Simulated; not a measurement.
# WSe₂: electron bands, by element

Three layers of WSe₂; a = 3.281 Å in the plane. Calculated with the PBE functional and spin–orbit coupling (a plane-wave cutoff of 420 eV and 12 × 12 × 1 k-points). The size of the dots shows how much of each state lies on each element, as shares of the weight projected on atoms.

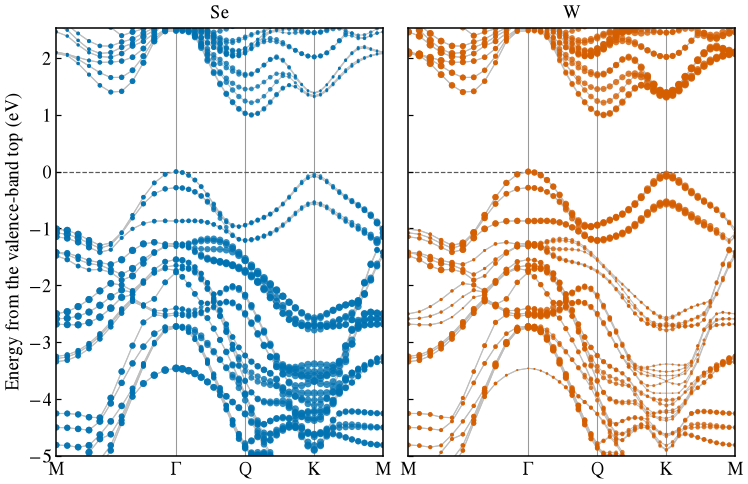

At the valence-band top, at Γ, 63 % of the weight lies on W and 37 % on Se. At the conduction-band bottom, between Q and K (about 9 % of the way from Q), 60 % of the weight lies on W and 40 % on Se. On the lines shown, the highest filled state is at Γ, the lowest empty one between Q and K (about 9 % of the way from Q). That makes an indirect gap of 0.99 eV. Vertical transitions start at 1.36 eV, at K. PBE as a rule gives too small a gap, so the measured one is probably larger.

Cost of the run (SCF and bands, PBE+D3(BJ), spin-orbit, WSe2, 9 atoms, k-mesh 12×12×1, cutoff 420 eV): 9.3 min of wall time on 4 threads of Arm Neoverse V1, shared host.
